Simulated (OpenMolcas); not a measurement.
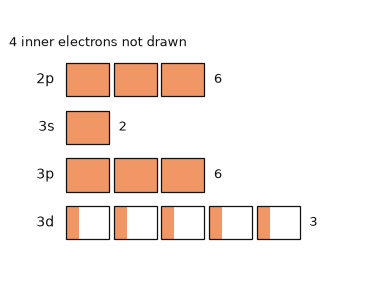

Figure 1. The outer shells of the leading configuration of the lowest level: a box for each of the 2l + 1 orbitals, shaded by the share of the shell that is filled, with the electron count at the right.

# Multiconfigurational calculation, with input and output: Cr³⁺

System: Cr³⁺, among 4 point charges of −1 e at 1.75 Å, square (D4h), whose field is part of the energies.
Method: state-averaged SS-CASPT2, IPEA shift 0.25, imaginary shift 0.1 hartree, closed shells 3s 3p correlated, active space 3 electrons in the shell 3d, basis ANO-RCC-VDZP, DKH2 scalar Hamiltonian, spin-orbit coupling by RASSI with atomic mean-field integrals (OpenMolcas).

**The input**
```
&GATEWAY
Coord
1

Cr 0.0 0.0 0.0
Basis=ANO-RCC-VDZP
Group=XYZ
NoMove
AngMom=0.0 0.0 0.0
AMFI
XField
2 Angstrom 0
1.750000 0.000000 0.000000 -1.000000
0.000000 1.750000 0.000000 -1.000000
&SEWARD
&RASSCF
FileOrb=start.orb
Symmetry=1
Spin=4
nActEl=3 0 0
Inactive=3 6
Ras2=5 0
CIRoot=10 10 1
SDav=10
CIMx=300
Iter=120 100
PrWF=0.3
OrbListing=Nothing
MaxOrb=0
>>> COPY $Project.JobIph JOB001
&RASSCF
FileOrb=start.orb
Symmetry=1
Spin=2
nActEl=3 0 0
Inactive=3 6
Ras2=5 0
CIRoot=40 40 1
SDav=40
CIMx=300
Iter=120 100
PrWF=0.3
OrbListing=Nothing
MaxOrb=0
>>> COPY $Project.JobIph JOB002
&RASSI
NrOfJobIphs=2 10 40
1 2 3 4 5 6 7 8 9 10
1 2 3 4 5 6 7 8 9 10 11 12 13 14 15 16 17 18 19 20 21 22 23 24 25 26 27
28 29 30 31 32 33 34 35 36 37 38 39 40
IphNames
JOB001
JOB002
EJob
SpinOrbit
DIPRint=1.0
SOCoupling=1000.0
Subsets=2
Property=9
'ANGMOM' 1 'ANGMOM' 2 'ANGMOM' 3 'MLTPL  1' 1 'MLTPL  1' 2 'MLTPL  1' 3
'AMFI' 1 'AMFI' 2 'AMFI' 3
SOProperty=3
'ANGMOM' 1 'ANGMOM' 2 'ANGMOM' 3
>>> COPY JOB001 $Project.JobIph
&CASPT2
Multistate=10 1 2 3 4 5 6 7 8 9 10
NoMult
Frozen=2 3
IPEA=0.25
Imaginary=0.1
MaxIter=60
WThr=0.0 0.3 0.05
PrWF=0.5
NoMix
>>> COPY JOB002 $Project.JobIph
&CASPT2
Multistate=40 1 2 3 4 5 6 7 8 9 10 11 12 13 14 15 16 17 18 19 20 21 22
23 24 25 26 27 28 29 30 31 32 33 34 35 36 37 38 39 40
NoMult
Frozen=2 3
IPEA=0.25
Imaginary=0.1
MaxIter=60
WThr=0.0 0.3 0.05
PrWF=0.5
NoMix
```

The file start.orb holds starting orbitals from an earlier step. A driver script formed the levels outside the program, from RASSI's spin-orbit matrix and the CASPT2 energies (for multi-state variants, the effective Hamiltonian), averaged over the components of each term or state. The log and the time are those of the CASPT2 step.

Hardware: 1 thread of Arm Neoverse N1, 24 GiB of memory available, shared host.

Command:
```bash
OMP_NUM_THREADS=1 MOLCAS_MEM=1689 MOLCAS_PROJECT=a pymolcas a.inp > a.log  # once for each step of the input, in one work folder
```

**The program's output (extracts)**
```
--- CASPT2 ---
Orbital specifications:
      -----------------------

      Symmetry species                           1   2
                                                ag  au
      Frozen orbitals                            2   3
      Inactive orbitals                          1   3
      Active orbitals                            5   0
      Secondary orbitals                         7  13
      Deleted orbitals                           0   0
      Number of basis functions                 15  19
Type of calculation                        SS-CASPT2
      Fock operator                              state-specific
      IPEA shift                                 0.25
      Real shift                                 0.00
      Imaginary shift                            0.10
      The input orbitals will be transformed to quasi-canonical
Reference energy:       -1051.4109210078
      E2 (Non-variational):      -0.2581255971
      Shift correction:          -0.0000884712
      E2 (Variational):          -0.2582140683
      Total energy:           -1051.6691350761
      Residual norm:              0.0000006446
      Reference weight:           0.95808
      Contributions to the CASPT2 correlation energy
      Active & Virtual Only:         -0.0170751048
      One Inactive Excited:          -0.1120615055
      Two Inactive Excited:          -0.1289889868
Reference energy:       -1051.4109210078
      E2 (Non-variational):      -0.2581256032
      Shift correction:          -0.0000884712
      E2 (Variational):          -0.2582140744
      Total energy:           -1051.6691350821
      Residual norm:              0.0000006446
      Reference weight:           0.95808
      Contributions to the CASPT2 correlation energy
      Active & Virtual Only:         -0.0170751082
      One Inactive Excited:          -0.1120615082
      Two Inactive Excited:          -0.1289889868
::    CASPT2 Root  1     Total energy:  -1051.66913508
::    CASPT2 Root  2     Total energy:  -1051.66913508
::    CASPT2 Root  3     Total energy:  -1051.66479274
::    CASPT2 Root  4     Total energy:  -1051.66410308
::    CASPT2 Root  5     Total energy:  -1051.64432390
::    CASPT2 Root  6     Total energy:  -1051.64611953
::    CASPT2 Root  7     Total energy:  -1051.64611954
::    CASPT2 Root  8     Total energy:  -1051.59869442
::    CASPT2 Root  9     Total energy:  -1051.56327113
::    CASPT2 Root 10     Total energy:  -1051.56327111
--- CASPT2 ---
Orbital specifications:
      -----------------------

      Symmetry species                           1   2
                                                ag  au
      Frozen orbitals                            2   3
      Inactive orbitals                          1   3
      Active orbitals                            5   0
      Secondary orbitals                         7  13
      Deleted orbitals                           0   0
      Number of basis functions                 15  19
Type of calculation                        SS-CASPT2
      Fock operator                              state-specific
      IPEA shift                                 0.25
      Real shift                                 0.00
      Imaginary shift                            0.10
      The input orbitals will be transformed to quasi-canonical
Reference energy:       -1051.3320831327
      E2 (Non-variational):      -0.2698156647
      Shift correction:          -0.0001516849
      E2 (Variational):          -0.2699673496
      Total energy:           -1051.6020504823
      Residual norm:              0.0000006760
      Reference weight:           0.95314
      Contributions to the CASPT2 correlation energy
      Active & Virtual Only:         -0.0220284022
      One Inactive Excited:          -0.1162351614
      Two Inactive Excited:          -0.1315521011
Reference energy:       -1051.3315784327
      E2 (Non-variational):      -0.2703322466
      Shift correction:          -0.0001206584
      E2 (Variational):          -0.2704529051
      Total energy:           -1051.6020313378
      Residual norm:              0.0000008233
      Reference weight:           0.95352
      Contributions to the CASPT2 correlation energy
      Active & Virtual Only:         -0.0224626880
      One Inactive Excited:          -0.1155421880
      Two Inactive Excited:          -0.1323273706
::    CASPT2 Root  1     Total energy:  -1051.60205048
::    CASPT2 Root  2     Total energy:  -1051.60203134
::    CASPT2 Root  3     Total energy:  -1051.60203134
::    CASPT2 Root  4     Total energy:  -1051.59330843
::    CASPT2 Root  5     Total energy:  -1051.59177688
::    CASPT2 Root  6     Total energy:  -1051.59118306
::    CASPT2 Root  7     Total energy:  -1051.59118306
::    CASPT2 Root  8     Total energy:  -1051.59362502
::    CASPT2 Root  9     Total energy:  -1051.58506527
::    CASPT2 Root 10     Total energy:  -1051.58506526
::    CASPT2 Root 11     Total energy:  -1051.58883958
::    CASPT2 Root 12     Total energy:  -1051.58291919
::    CASPT2 Root 13     Total energy:  -1051.58282004
::    CASPT2 Root 14     Total energy:  -1051.58210409
::    CASPT2 Root 15     Total energy:  -1051.58365656
::    CASPT2 Root 16     Total energy:  -1051.58365656
::    CASPT2 Root 17     Total energy:  -1051.56966049
::    CASPT2 Root 18     Total energy:  -1051.56159483
::    CASPT2 Root 19     Total energy:  -1051.55462099
::    CASPT2 Root 20     Total energy:  -1051.55462099
::    CASPT2 Root 21     Total energy:  -1051.55555025
::    CASPT2 Root 22     Total energy:  -1051.54807605
::    CASPT2 Root 23     Total energy:  -1051.54748297
::    CASPT2 Root 24     Total energy:  -1051.54748297
::    CASPT2 Root 25     Total energy:  -1051.52787278
::    CASPT2 Root 26     Total energy:  -1051.51821068
::    CASPT2 Root 27     Total energy:  -1051.51540163
::    CASPT2 Root 28     Total energy:  -1051.51540163
::    CASPT2 Root 29     Total energy:  -1051.49824262
::    CASPT2 Root 30     Total energy:  -1051.48975682
```

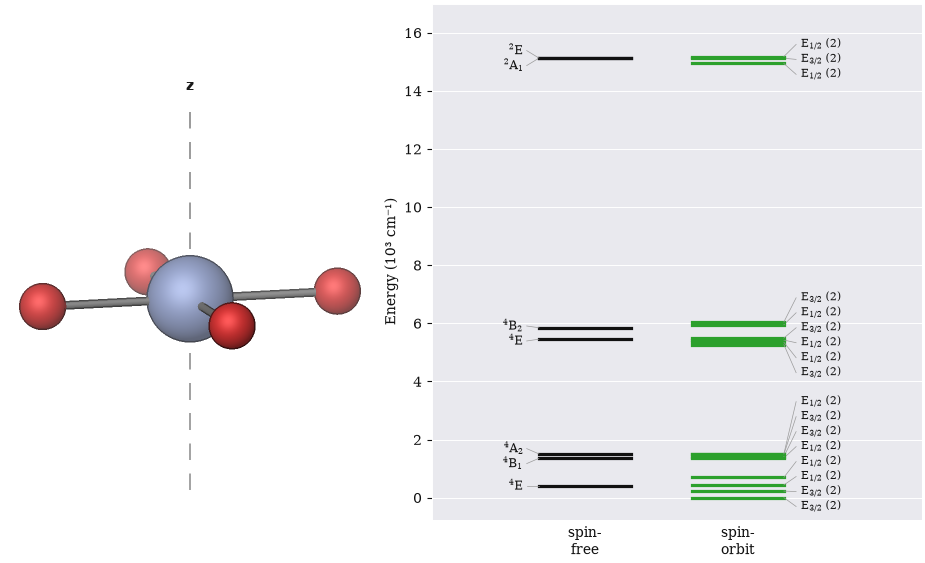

Figure 2. Cr³⁺ (3d³) among 4 point charges of −1 e at 1.75 Å, arranged as: square (D4h), with its levels. Labels give the representation in O, Td, D4 or D3 as the site allows (double group for half-integer spin) where it could be assigned and, in brackets, the degeneracy; spin-free states, where drawn, share the zero of the spin-orbit levels. The ground level is E₃/₂, a Kramers doublet, 100 % from states of spin multiplicity 4. Its principal g values are 1.07, 1.07 and 1.32. The next level lies at 228 cm⁻¹ (E₃/₂). The lowest spin-free state is ⁴E, from the free-ion F term; of the same spin there follow at 953 cm⁻¹ (⁴B₁), 1,100 cm⁻¹ (⁴A₂) and 5,050 cm⁻¹ (⁴E) above it.

**Key numbers**

- outcome: converged
- energy of the lowest spin-free term: −1051.66914 hartree
- energy of the lowest spin-orbit level: −1051.67097 hartree
- CASPT2 correlation energy: −0.2582 hartree
- largest spread among components of a term: 0.0 cm⁻¹
- lowest reference weight: 0.948
- wall time: 5.5 s

**Remarks**

Limits: point charges lack covalency, field too small at true ligand charges.
